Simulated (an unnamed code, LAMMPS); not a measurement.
## Liquid HfO2 at 3173 K (129 atoms): a reference run and its variants

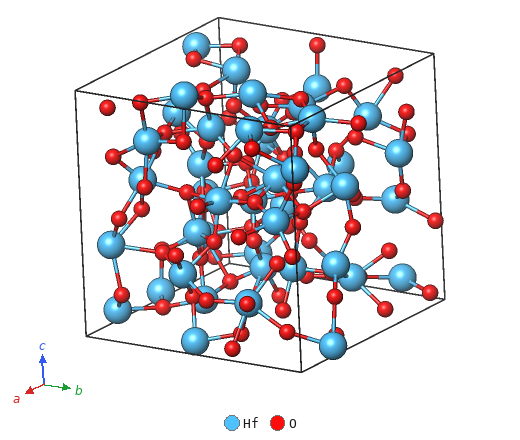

The cell (hafnium blue, oxygen red). Bonds to atoms that aren't drawn are left out. Some periodic images of atoms are drawn too.

Density of this cell: 8.15 g/cm³. The cell holds 129 atoms: 43 Hf and 86 O. Cell: a = 12.261 Å, b = 12.261 Å, c = 12.261 Å, α = 90.0°, β = 90.0°, γ = 90.0°. 129 atoms (43 Zr, 86 O) placed at random at 4.77 g/cm³, melted at 4500 K for 20 ps at fixed volume with the Morse and Coulomb pair potential with partial charges (Pedone, Malavasi, Menziani, Cormack and Segre, J. Phys. Chem. B 110, 11780 (2006)). Snapshot at the end of a hold of 20 ps at 3173 K and fixed volume. Then Zr was replaced by Hf (the potential has no terms for the new elements, so the cell is a start for a DFT relaxation).

Geometry: as in the input.

Reference run: Kohn-Sham DFT, PBE, PAW (set soft_2), plane waves (unnamed code), cutoff 420 eV, Γ point, fermi-dirac smearing of 0.273 eV.

- r.m.s. force component: 1.403 eV/Å
- pressure: -9.357 GPa
- gap (highest filled to lowest empty level): 1.536 eV
- SCF cycles: 13
- time: 6.2 s on 1 × NVIDIA H100 80GB HBM3 with 6 threads of AMD EPYC 7R13 (Zen 3), shared host

Variants, in no order:
A. crystal.symmetry.detect = false, hamiltonian.pseudopotentials.kind = "nc" and scf.algorithm = "density_mixing"
B. functional B3LYP
C. functional PBEsol

Q: Order the variants from the smallest to the largest r.m.s. change of the forces.

A, C, B.

```
                                                                                                          variant  Δ force, r.m.s. (meV/Å)  share of r.m.s. force (%)
A. crystal.symmetry.detect = false, hamiltonian.pseudopotentials.kind = "nc" and scf.algorithm = "density_mixing"                     8.71                      0.620
                                                                                             C. functional PBEsol                     98.0                       6.98
                                                                                              B. functional B3LYP                      178                       12.7
```

[Logs are printed without paths, hosts, clocks, repeated set-up lines and the standing remarks that a program may print on its own settings, such as how far it seeks lower states.]

[Hosts, paths, dates, database ids (printed as entryN), source tags and the programs' standing remarks are cut or masked in the printed files.]
